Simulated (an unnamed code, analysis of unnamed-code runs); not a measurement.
## H centre (neutral interstitial F) in CaF2: hyperfine coupling against experiment

How near does this set-up come to the measured hyperfine coupling? Subject: H centre (neutral interstitial F) in CaF2. Set-up: PBE, 96-site cell, measured lattice, 420 eV, k: the single point 1/4 1/4 1/4 then 2x2x2 shifted 0.5 0.5 0.5. The model is a cell of 96 host atoms with 1 F put in. The isotropic coupling follows from the spin density at the nucleus, the nuclear g-factor and the total spin. The measured lattice removes the functional's error in the volume.

**The experiment.** 19F on the interstitial side, contact part, printed as 230 G: 644.6 MHz, by EPR (spin resonance) (quoted in “Geometry and charge distribution of H centres in the fluorite structure”, 1981, S Parker, K S Song, C R A Catlow and A M Stoneham, quoting earlier work (1974)). 19F on the lattice side, contact part, printed as 221 G: 619.4 MHz, by EPR (spin resonance) (quoted in “Geometry and charge distribution of H centres in the fluorite structure”, 1981, S Parker, K S Song, C R A Catlow and A M Stoneham, quoting earlier work (1974)).

Program: the unnamed code. Level of theory: plane-wave PAW DFT, PBE; relaxation of all atoms of a defect supercell. Results are calculated unless marked as measured.

## 1. The structure

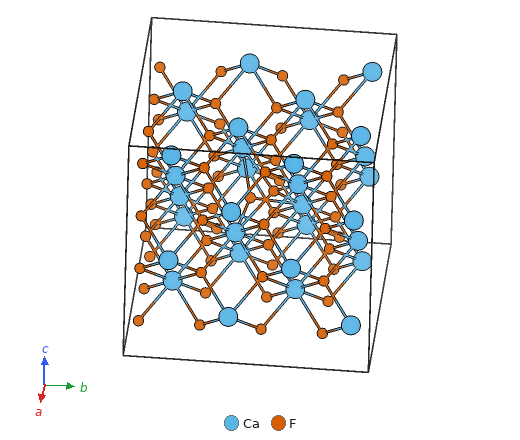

Start, viewed slightly off an axis; calcium blue, fluorine orange.

The cell holds 97 atoms: 32 Ca and 65 F. Cell: a = 10.924 Å, b = 10.924 Å, c = 10.924 Å, α = 90.0°, β = 90.0°, γ = 90.0°. It derives from CaF2 (space group Fm-3m). Nearest the centre at fractional (0.333, 0.333, 0.333): F97 at 0.80 Å, F12 at 1.15 Å, Ca27 at 2.23 Å, Ca16 at 2.23 Å, Ca50 at 2.23 Å, F6 at 2.36 Å, F7 at 2.36 Å, F8 at 2.36 Å.

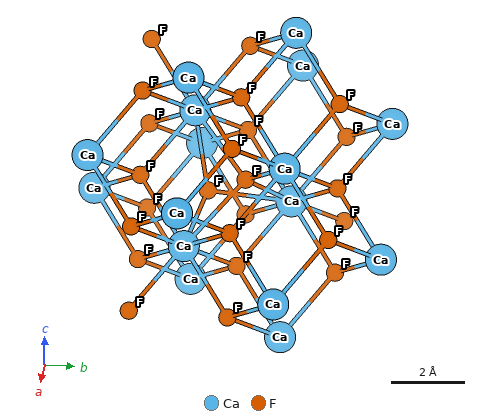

The atoms within 5 Å of the centre.

The host's primitive cell comes from a first run (plane-wave PAW DFT, PBE; relaxation of the host's atoms at the measured cell): vectors of 3.862, 3.862 and 3.862 Å. That is 13.58 Å³ an atom. The supercell is built on it.

## 2. Relaxation, charge 0

Every later number rests on the structure around the defect, so the atoms are relaxed at the host's lattice first.

The input, relax/input.yaml:

```yaml
relax:
  f_tol: 0.02
  max_steps: 80
  escape_saddle: false
crystal:
  lattice:
    - [10.924, 0.0, 0.0]
    - [0.0, 10.924, 0.0]
    - [0.0, 0.0, 10.924]
  atoms:
    - { symbol: Ca, position: [0.0, 0.0, 0.0] }
    - { symbol: Ca, position: [0.0, 0.25, 0.25] }
    - { symbol: Ca, position: [0.25, 0.0, 0.25] }
    - { symbol: Ca, position: [0.25, 0.25, 0.0] }
    - { symbol: F, position: [0.125, 0.125, 0.125] }
    - { symbol: F, position: [0.125, 0.375, 0.375] }
    - { symbol: F, position: [0.375, 0.125, 0.375] }
    - { symbol: F, position: [0.375, 0.375, 0.125] }
    - { symbol: F, position: [0.125, 0.125, 0.375] }
    - { symbol: F, position: [0.125, 0.375, 0.125] }
    - { symbol: F, position: [0.375, 0.125, 0.125] }
    - { symbol: F, position: [0.393500549, 0.393500549, 0.393500549] }
[... 3 atom lines left out ...]
    - { symbol: Ca, position: [0.25, 0.25, 0.5] }
    - { symbol: F, position: [0.125, 0.125, 0.625] }
[... 2 atom lines left out ...]
    - { symbol: F, position: [0.375, 0.375, 0.625] }
[... 1 atom line left out ...]
    - { symbol: F, position: [0.125, 0.375, 0.625] }
    - { symbol: F, position: [0.375, 0.125, 0.625] }
    - { symbol: F, position: [0.375, 0.375, 0.875] }
[... 2 atom lines left out ...]
    - { symbol: Ca, position: [0.25, 0.5, 0.25] }
[... 1 atom line left out ...]
    - { symbol: F, position: [0.125, 0.625, 0.125] }
[... 1 atom line left out ...]
    - { symbol: F, position: [0.375, 0.625, 0.375] }
[... 1 atom line left out ...]
    - { symbol: F, position: [0.125, 0.625, 0.375] }
[... 1 atom line left out ...]
    - { symbol: F, position: [0.375, 0.625, 0.125] }
    - { symbol: F, position: [0.375, 0.875, 0.375] }
    - { symbol: Ca, position: [0.0, 0.5, 0.5] }
[... 1 atom line left out ...]
    - { symbol: Ca, position: [0.25, 0.5, 0.75] }
    - { symbol: Ca, position: [0.25, 0.75, 0.5] }
    - { symbol: F, position: [0.125, 0.625, 0.625] }
[... 5 atom lines left out ...]
    - { symbol: F, position: [0.375, 0.625, 0.625] }
[... 2 atom lines left out ...]
    - { symbol: Ca, position: [0.5, 0.25, 0.25] }
[... 2 atom lines left out ...]
    - { symbol: F, position: [0.625, 0.125, 0.125] }
    - { symbol: F, position: [0.625, 0.375, 0.375] }
[... 2 atom lines left out ...]
    - { symbol: F, position: [0.625, 0.125, 0.375] }
    - { symbol: F, position: [0.625, 0.375, 0.125] }
[... 1 atom line left out ...]
    - { symbol: F, position: [0.875, 0.375, 0.375] }
    - { symbol: Ca, position: [0.5, 0.0, 0.5] }
    - { symbol: Ca, position: [0.5, 0.25, 0.75] }
[... 1 atom line left out ...]
    - { symbol: Ca, position: [0.75, 0.25, 0.5] }
[... 5 atom lines left out ...]
    - { symbol: F, position: [0.625, 0.375, 0.625] }
[... 2 atom lines left out ...]
    - { symbol: Ca, position: [0.5, 0.5, 0.0] }
    - { symbol: Ca, position: [0.5, 0.75, 0.25] }
    - { symbol: Ca, position: [0.75, 0.5, 0.25] }
[... 1 atom line left out ...]
    - { symbol: F, position: [0.625, 0.625, 0.125] }
[... 3 atom lines left out ...]
    - { symbol: F, position: [0.625, 0.625, 0.375] }
[... 3 atom lines left out ...]
    - { symbol: Ca, position: [0.5, 0.5, 0.5] }
[... 11 atom lines left out ...]
    - { symbol: F, position: [0.290438, 0.290438, 0.290438] }
basis:
  ecutwfc: 420
  xc_grid: 2
hamiltonian:
  xc: pbe
kpoints:
  mp_grid: { grid: [1, 1, 1], shift: [0.25, 0.25, 0.25] }
magnetization:
  spin_polarized: true
  initial_magnetization: 1
  spin_locking: { lock_magnetization: hard }
scf:
  occupations: { method: fermi_dirac, width: 0.01 }
  max_iter: 120
output:
  forces: true
checkpoint:
  write: "../relax.run"
  compress: false
  write_wavefunctions: true
  write_every: 100000
```

Command:

```console
$ dft run input.yaml --threads 2 --pin off --max-ram 4710MiB --backend cpu --events-out ev --progress --plain --runs-dir out
```

Numbers of over 12 decimals in the logs are rounded to 6 here.

The log of the run:

```text
[... repeated set-up lines and file paths are left out, and long positions are rounded to six places ...]
Engine: dft, x86_64-unknown-linux-gnu
Pseudopotentials: kind: paw
Pseudopotential: Ca, paw, valence charge 10, recommended cutoff 420 eV (normal), Ca.paw
Pseudopotential: F, paw, valence charge 7, recommended cutoff 420 eV (normal), F.paw
Functional definition: PBE
  parameter kappa = 0.804
  parameter beta = 0.066725
  exchange = pbe_x(kappa = kappa, mu = beta*pi^2/3)
  correlation = pbe_c(beta = beta)
Crystal: 97 atoms, lattice volume = 1303.602 Å³
Basis set: ecut = 420 eV, 25533 PW (Γ), exchange–correlation on 150×150×150 points (8 copies of the dense FFT grid, shifted against one another)
Bands: 485, of which v1, the nominal top of the filled ones, is band 388 counted from 1 (387 counted from 0)
Symmetry: 6 space group operations
Space group: R3m (ITA 160), of the structure as read, at distance tolerance 1.1e-4 Å
Magnetic group: BNS 160.65 (UNI 1295), of the structure as read, at distance tolerance 1.1e-4 Å
k-points: 1
Non-local potential: Ca, projectors of the file, l = 0: 3, l = 1: 2, l = 2: 2
Non-local potential: F, projectors of the file, l = 0: 2, l = 1: 2, l = 2: 1
PAW form: soft (Blöchl's): semilocal exchange-correlation on the pseudo side does not see the compensation charge
PAW one-centre angular grid: Ca, 110 points (default); XC on 64 Gauss nodes
PAW one-centre angular grid: F, 110 points (default); XC on 64 Gauss nodes
Initial density: superposition of atomic densities (chi_scale 0.1, normalization cell, long waves kept (reshape's long-wave potential 0.35 eV rms))
Starting moments: Σ|m| = 1 μB on 97 of 97 sites
Initial wavefunctions: pseudopotential atomic-orbital guess
Functional: x = pbe(κ = 0.804, μ = 0.219515), c = pbe(β = 0.066725)
SCF iter   1: F=—  HF=-110976.241808 eV  |F-HF|=—  |Δ(HF+E_count)|=         —  Δρ=8.24e-2 (↑7.92e-2 ↓8.24e-2)  dr2=3.45e2  dr2_m=8.94e-1  M=1.000 μB ∫|m|=1.089 μB  β_m=0.30  ethr=3.10e-3  ⟨swp⟩=10.0  Hψ=5396  notcnv=0  defer=10
preconditioner: auto → Resta (q_TF=auto, 2.502 Å⁻¹)  ε∞=4.2  [insulator: Δε(μ)=0.570 eV  Ē_g=15.427 eV  σ=0.010 eV  W_gap=1.00  n_scr=340 (ndim 8)  ℏωp=27.4 eV  f_vac=0.000  D(μ)=0.00/eV (n_scr^D=0)  ε∞_Penn≈4.2]
spin=Collinear: Resta preconditioning applied to the charge; magnetization (m = ρ↑ − ρ↓) channel mixes plain (no charge-response kernel on spin).
SCF iter   2: F=—  HF=-110899.652942 eV  |F-HF|=—  |Δ(HF+E_count)|=    7.66e1  Δρ=2.94e-2 (↑2.75e-2 ↓2.94e-2)  dr2=5.92e1  dr2_m=7.01e-1  M=1.000 μB ∫|m|=1.086 μB  β_m=0.37  ethr=3.10e-3  ⟨swp⟩=4.0  Hψ=1944  notcnv=0  defer=179
SCF iter   3: F=—  HF=-110882.714864 eV  |F-HF|=—  |Δ(HF+E_count)|=    1.69e1  Δρ=1.56e-2 (↑1.39e-2 ↓1.56e-2)  dr2=1.72e1  dr2_m=2.68e-1  M=1.000 μB ∫|m|=1.080 μB  β_m=0.58  ethr=3.10e-3  ⟨swp⟩=4.5  Hψ=1917  notcnv=0  defer=186
SCF iter   4: F=—  HF=-110877.556375 eV  |F-HF|=—  |Δ(HF+E_count)|=    5.16e0  Δρ=1.72e-2 (↑6.99e-3 ↓1.72e-2)  dr2=5.22e0  dr2_m=4.94e-1  M=1.000 μB ∫|m|=1.086 μB  β_m=0.52  ethr=2.22e-3  ⟨swp⟩=5.5  Hψ=1922  notcnv=0  defer=186
SCF iter   5: F=—  HF=-110876.980549 eV  |F-HF|=—  |Δ(HF+E_count)|=   5.76e-1  Δρ=4.15e-3 (↑3.67e-3 ↓4.15e-3)  dr2=6.20e-1  dr2_m=6.70e-3  M=1.000 μB ∫|m|=1.086 μB  β_m=0.65  ethr=6.73e-4  ⟨swp⟩=7.0  Hψ=1878  notcnv=0  defer=186
SCF iter   6: F=—  HF=-110877.160698 eV  |F-HF|=—  |Δ(HF+E_count)|=   1.80e-1  Δρ=1.99e-3 (↑1.65e-3 ↓1.99e-3)  dr2=1.50e-1  dr2_m=1.06e-3  M=1.000 μB ∫|m|=1.089 μB  β_m=0.60  ethr=8.00e-5  ⟨swp⟩=8.0  Hψ=2445  notcnv=0  defer=186
SCF iter   7: F=—  HF=-110877.199704 eV  |F-HF|=—  |Δ(HF+E_count)|=   3.90e-2  Δρ=6.94e-4 (↑5.26e-4 ↓6.94e-4)  dr2=2.00e-2  dr2_m=5.41e-4  M=1.000 μB ∫|m|=1.087 μB  β_m=0.77  ethr=1.94e-5  ⟨swp⟩=5.5  Hψ=1707  notcnv=0  defer=188
SCF iter   8: F=—  HF=-110877.241111 eV  |F-HF|=—  |Δ(HF+E_count)|=   4.14e-2  Δρ=4.21e-4 (↑3.50e-4 ↓4.21e-4)  dr2=5.42e-3  dr2_m=7.45e-5  M=1.000 μB ∫|m|=1.087 μB  β_m=0.73  ethr=2.58e-6  ⟨swp⟩=4.5  Hψ=1699  notcnv=0  defer=186
SCF iter   9: F=—  HF=-110877.242197 eV  |F-HF|=—  |Δ(HF+E_count)|=   1.09e-3  Δρ=1.68e-4 (↑1.33e-4 ↓1.68e-4)  dr2=9.61e-4  dr2_m=1.14e-5  M=1.000 μB ∫|m|=1.087 μB  β_m=0.69  ethr=7.00e-7  ⟨swp⟩=4.0  Hψ=1676  notcnv=0  defer=186
SCF iter  10: F=—  HF=-110877.242897 eV  |F-HF|=—  |Δ(HF+E_count)|=   7.00e-4  Δρ=9.07e-5 (↑3.34e-5 ↓9.07e-5)  dr2=7.09e-5  dr2_m=2.66e-5  M=1.000 μB ∫|m|=1.087 μB  β_m=0.84  ethr=1.24e-7  ⟨swp⟩=3.5  Hψ=1606  notcnv=0  defer=185
SCF iter  11: F=—  HF=-110877.243082 eV  |F-HF|=—  |Δ(HF+E_count)|=   1.85e-4  Δρ=2.64e-5 (↑1.55e-5 ↓2.64e-5)  dr2=1.16e-5  dr2_m=1.40e-6  M=1.000 μB ∫|m|=1.087 μB  β_m=0.80  ethr=9.15e-9  ⟨swp⟩=3.5  Hψ=1606  notcnv=0  defer=185
SCF iter  12: F=-110877.243091 eV  HF=-110877.243093 eV  |F-HF|=1.87e-6  |Δ(HF+E_count)|=   1.06e-5  Δρ=1.16e-5 (↑1.02e-5 ↓1.16e-5)  dr2=3.29e-6  dr2_m=9.01e-8  M=1.000 μB ∫|m|=1.087 μB  ethr=1.29e-9  ⟨swp⟩=3.0  Hψ=2438  notcnv=0
SCF 1 converged in 12 iterations: F = -110877.243091 eV  dr2 = 3.29e-6
  greatest PAW one-centre occupation: 0.996 electrons in one spin orbital (limit 2), on the Ca atom at site 84 (counted from 0), in its partial waves of l = 0
relax step   1: F+E_penalty+E_count = -110877.24309112 eV  Δ(F+E_penalty+E_count) = +0.000e0 eV  max|allowed force component| = 1.442e0 eV/Å  Δτ_max = 0.0000 Å  (12 SCF iters, dr2 threshold 1.00e-5 eV, accepted)
[... the SCF cycles and remarks between the steps are left out from here to the last step ...]
relax step   2: F+E_penalty+E_count = -110877.81759562 eV  Δ(F+E_penalty+E_count) = -5.745e-1 eV  max|allowed force component| = 7.361e-1 eV/Å  Δτ_max = 0.1746 Å  (6 SCF iters, dr2 threshold 1.00e-4 eV, accepted)
relax step   3: F+E_penalty+E_count = -110878.04547126 eV  Δ(F+E_penalty+E_count) = -2.279e-1 eV  max|allowed force component| = 4.384e-1 eV/Å  Δτ_max = 0.2000 Å  (8 SCF iters, dr2 threshold 3.39e-5 eV, accepted)
relax step   4: F+E_penalty+E_count = -110878.13713105 eV  Δ(F+E_penalty+E_count) = -9.166e-2 eV  max|allowed force component| = 1.226e-1 eV/Å  Δτ_max = 0.1954 Å  (8 SCF iters, dr2 threshold 5.01e-5 eV, accepted)
relax step   5: F+E_penalty+E_count = -110878.15834809 eV  Δ(F+E_penalty+E_count) = -2.122e-2 eV  max|allowed force component| = 3.777e-2 eV/Å  Δτ_max = 0.0744 Å  (9 SCF iters, dr2 threshold 1.18e-6 eV, accepted)
relax step   6: F+E_penalty+E_count = -110878.14138900 eV  Δ(F+E_penalty+E_count) = +1.696e-2 eV  max|allowed force component| = 1.127e-1 eV/Å  Δτ_max = 0.0922 Å  (10 SCF iters, rejected (line search))
relax step   7: F+E_penalty+E_count = -110878.16533543 eV  Δ(F+E_penalty+E_count) = -6.987e-3 eV  max|allowed force component| = 1.818e-2 eV/Å  Δτ_max = 0.0391 Å  (10 SCF iters, accepted)
SCF iter   1: F=—  HF=-110878.168979 eV  |F-HF|=—  |Δ(HF+E_count)|=         —  Δρ=1.04e-3 (↑2.45e-4 ↓1.04e-3)  dr2=8.33e-3  dr2_m=3.20e-3  M=1.000 μB ∫|m|=1.091 μB  β_m=0.30  ethr=3.64e-6  ⟨swp⟩=6.0  Hψ=2471  notcnv=0  defer=186
SCF iter   2: F=—  HF=-110878.169167 eV  |F-HF|=—  |Δ(HF+E_count)|=   1.87e-4  Δρ=6.04e-4 (↑2.07e-4 ↓6.04e-4)  dr2=1.30e-3  dr2_m=1.12e-3  M=1.000 μB ∫|m|=1.091 μB  β_m=0.37  ethr=1.07e-6  ⟨swp⟩=2.0  Hψ=1789  notcnv=0  defer=186
SCF iter   3: F=—  HF=-110878.169826 eV  |F-HF|=—  |Δ(HF+E_count)|=   6.59e-4  Δρ=3.57e-4 (↑9.39e-5 ↓3.57e-4)  dr2=5.93e-4  dr2_m=4.18e-4  M=1.000 μB ∫|m|=1.091 μB  β_m=0.49  ethr=1.68e-7  ⟨swp⟩=2.0  Hψ=1448  notcnv=0  defer=186
SCF iter   4: F=—  HF=-110878.170200 eV  |F-HF|=—  |Δ(HF+E_count)|=   3.74e-4  Δρ=6.80e-5 (↑2.33e-5 ↓6.80e-5)  dr2=5.19e-5  dr2_m=1.28e-5  M=1.000 μB ∫|m|=1.091 μB  β_m=0.47  ethr=7.65e-8  ⟨swp⟩=2.0  Hψ=1496  notcnv=0  defer=186
SCF iter   5: F=—  HF=-110878.166013 eV  |F-HF|=—  |Δ(HF+E_count)|=   4.19e-3  Δρ=2.96e-5 (↑1.44e-5 ↓2.96e-5)  dr2=7.99e-6  dr2_m=2.57e-6  M=1.000 μB ∫|m|=1.091 μB  β_m=0.56  ethr=6.70e-9  ⟨swp⟩=2.0  Hψ=1495  notcnv=0  defer=186
SCF iter   6: F=—  HF=-110878.166014 eV  |F-HF|=—  |Δ(HF+E_count)|=   1.05e-6  Δρ=1.10e-5 (↑4.40e-6 ↓1.10e-5)  dr2=1.24e-6  dr2_m=4.04e-7  M=1.000 μB ∫|m|=1.091 μB  β_m=0.64  ethr=1.03e-9  ⟨swp⟩=2.0  Hψ=1495  notcnv=0  defer=186
SCF iter   7: F=—  HF=-110878.166014 eV  |F-HF|=—  |Δ(HF+E_count)|=   2.30e-7  Δρ=4.28e-6 (↑1.92e-6 ↓4.28e-6)  dr2=2.93e-7  dr2_m=4.79e-8  M=1.000 μB ∫|m|=1.091 μB  β_m=0.62  ethr=1.60e-10  ⟨swp⟩=2.0  Hψ=1495  notcnv=0  defer=186
SCF iter   8: F=-110878.166014 eV  HF=-110878.166014 eV  |F-HF|=6.84e-9  |Δ(HF+E_count)|=   1.09e-8  Δρ=6.75e-7 (↑5.21e-7 ↓6.75e-7)  dr2=1.07e-8  dr2_m=7.95e-10  M=1.000 μB ∫|m|=1.091 μB  ethr=1.29e-11  ⟨swp⟩=3.5  Hψ=2465  notcnv=0
SCF 8 converged in 8 iterations: F = -110878.166014 eV  dr2 = 1.07e-8
relax step   8: F+E_penalty+E_count = -110878.16601424 eV  Δ(F+E_penalty+E_count) = -6.788e-4 eV  max|allowed force component| = 1.607e-2 eV/Å  Δτ_max = 0.0135 Å  (8 SCF iters, accepted)
NSCF: frozen V_eff on 1 k-points
the band table was solved once a step of the walk had ended and its energy, with any forces and stress, was formed, with the checks that follow a solve (3682 applications of the Hamiltonian). They found nothing against the state; [...]
SCF converged after 8 iterations
Stability checked in part: among states of this total moment the steps that led to this state did not find it unstable. No probe was made; neither looks for a lower state of another moment (fixed_total_moment; see scf.lower_state_search)
Magnetization: 1.0000 μB (388.0000 up, 387.0000 down)
Absolute magnetization: 1.0929 μB (∫|ρ↑−ρ↓|, with the PAW one-centre terms)
Spin contamination: 0.0020 ħ² per cell (⟨S²⟩ above its minimum at these occupations)
Per-site moments (μB) at R_I (Å): [(0.000648686, 0.969333), (-0.000516333, 0.966343), (-0.000516333, 0.966343), [... 94 left out ...]
Free energy (F): -110878.166014 eV
Harris-Foulkes:  -110878.166014 eV  (|F-HF|=6.84e-9)
Internal energy: -110878.166014 eV  (E = F + TS)
E sigma→0 (E₀):  -110878.166014 eV
Fermi energy:    3.623725 (↑ 7.206664, ↓ 3.623723) eV
--- Per-component energies (eV) ---
  E_band       = -5955.450175
  E_kinetic    = 22414.231183
  E_local      = -57634.461272  (includes V_loc(G=0)·N_el)
  E_nonlocal   = 6799.489567
  E_hartree    = 20523.725990
  E_xc         = -9648.725640
  E_vxc        = -12217.168244  (∫ρ·V_xc dr)
  E_paw        = -40506.902156  (= ΣΔE_a)
  E_vpaw       = -6365.127195  (= ΣTr[D̂ρ^β])
  E_aug_tail   = 0.133518  (compensation charges beyond the density's cutoff)
  E_ewald      = -52825.657203
  E_smearing   = -0.000000  (= −TS)
  E_closure    = -0.000000  (closes the sum)
  Σ components = -110878.166014   (vs F -110878.166014, Δ=0.00e0)
--- Forces (eV/Å), atoms counted from 1 ---
  atom   1  Ca     0.00091023     0.00091023     0.00091023
  atom   2  Ca     0.00126920    -0.00167331    -0.00167331
  [... 3 atoms left out ...]
  atom   6  F      0.00085310    -0.00443247    -0.00443247
  atom   7  F     -0.00443247     0.00085310    -0.00443247
  atom   8  F     -0.00443247    -0.00443247     0.00085310
  atom   9  F     -0.00379468    -0.00379468     0.00307899
  [... 2 atoms left out ...]
  atom  12  F      0.01435982     0.01435982     0.01435982
  [... 3 atoms left out ...]
  atom  16  Ca     0.00724600     0.00724600    -0.00632598
  [... 10 atoms left out ...]
  atom  27  Ca     0.00724600    -0.00632598     0.00724600
  [... 22 atoms left out ...]
  atom  50  Ca    -0.00632598     0.00724600     0.00724600
  [... 34 atoms left out ...]
  atom  85  Ca    -0.01607303    -0.01607303    -0.01607303
  [... 11 atoms left out ...]
  atom  97  F     -0.01210070    -0.01210070    -0.01210070
  max |Σ_I F_I| component: 2.16e-5 eV/Å
--- Band table (eV) ---
  k-point 0 ↑: bands = ["-32.7307", "-32.7221", "-32.7221", "-32.6958", [... 477 left out ...] "13.4872", "13.4932", "13.4932", "13.5582"]
  k-point 0 ↓: bands = ["-32.7316", "-32.7232", "-32.7232", "-32.6965", [... 477 left out ...] "13.4917", "13.4944", "13.4944", "13.5584"]
--- Relaxed structure (8 steps of the walk, 7 accepted, 0 SCFs on fresh bases) ---
  F+E_penalty+E_count = -110878.16601424 eV   max|allowed force component| = 1.607e-2 eV/Å
  atoms:
    - { symbol: Ca, position: [0.000753, 0.000753, 0.000753] }
    - { symbol: Ca, position: [0.001833, 0.253780, 0.253780] }
    [... 3 atoms left out ...]
    - { symbol: F, position: [0.114985, 0.382592, 0.382592] }
    - { symbol: F, position: [0.382592, 0.114985, 0.382592] }
    - { symbol: F, position: [0.382592, 0.382592, 0.114985] }
    - { symbol: F, position: [0.119474, 0.119474, 0.382178] }
    [... 2 atoms left out ...]
    - { symbol: F, position: [0.370256, 0.370256, 0.370256] }
    [... 3 atoms left out ...]
    - { symbol: Ca, position: [0.245628, 0.245628, 0.499345] }
    [... 10 atoms left out ...]
    - { symbol: Ca, position: [0.245628, 0.499345, 0.245628] }
    [... 22 atoms left out ...]
    - { symbol: Ca, position: [0.499345, 0.245628, 0.245628] }
    [... 34 atoms left out ...]
    - { symbol: Ca, position: [0.503510, 0.503510, 0.503510] }
    [... 11 atoms left out ...]
    - { symbol: F, position: [0.257934, 0.257934, 0.257934] }
```

It took 14 min on 2 threads of Intel Xeon Platinum 8375C at 2.90GHz (Ice Lake), shared host; peak memory 3.9 GiB; 28 min of CPU time.

(Part 1 of 2 ends here.)

[Logs are printed without paths, hosts, clocks, repeated set-up lines and the standing remarks that a program may print on its own settings, such as how far it seeks lower states.]

[Hosts, paths, dates, database ids (printed as entryN), source tags and the programs' standing remarks are cut or masked in the printed files.]

[For some hosts the program warned that the k-mesh of the response run may be too coarse for force constants and the static dielectric constant; such warnings are not shown here.]
